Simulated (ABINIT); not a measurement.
# MgO: electron bands

MgO (space group P6₃mc, No. 186); a = 3.308 Å and c = 4.983 Å. These bands were computed with PBEsol in ABINIT (a plane-wave cutoff of 1034 eV). Dots are the computed points. Zero is the top of the valence band.

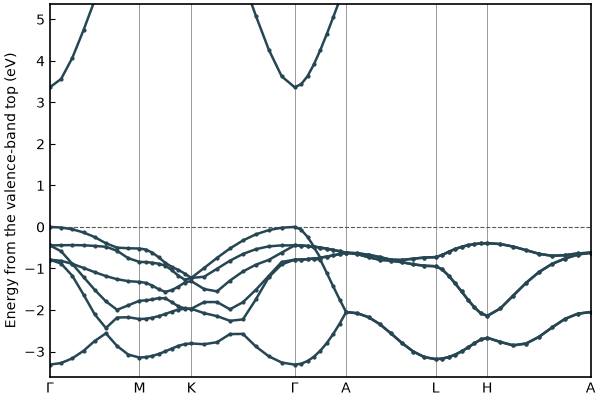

Both band edges lie at Γ on this path. The gap is 3.36 eV and direct on this path, to within 0.01 eV. The uppermost set of filled bands, six in number, spans 3.3 eV on these lines. PBEsol as a rule gives too small a gap, so the measured one is probably larger. MgO normally takes another structure (Fm3̄m).

| point | highest filled (eV) | lowest empty (eV) | difference (eV) |
| --- | --- | --- | --- |
| Γ | 0.00 | 3.36 | 3.36 |
| M | −0.52 | 7.62 | 8.14 |
| K | −1.23 | 8.14 | 9.37 |
| A | −0.62 | 5.88 | 6.51 |
| L | −0.73 | 7.24 | 7.96 |
| H | −0.39 | 8.33 | 8.72 |

Some of these levels lie outside the frame of the plot.

Wall times in the study that this comes from, which may hold more runs than are used here (ABINIT, PBEsol, MgO, 4 atoms, cutoff 38 Ha), all on 4 MPI ranks of Arm Neoverse V1, shared host:

| run | k-mesh | wall time |
| --- | --- | --- |
| SCF | 6×6×4 | 17 s |
| bands | – | 20 s |

Each time is that of one step. Some steps read the files of earlier runs, which need not all be listed here.
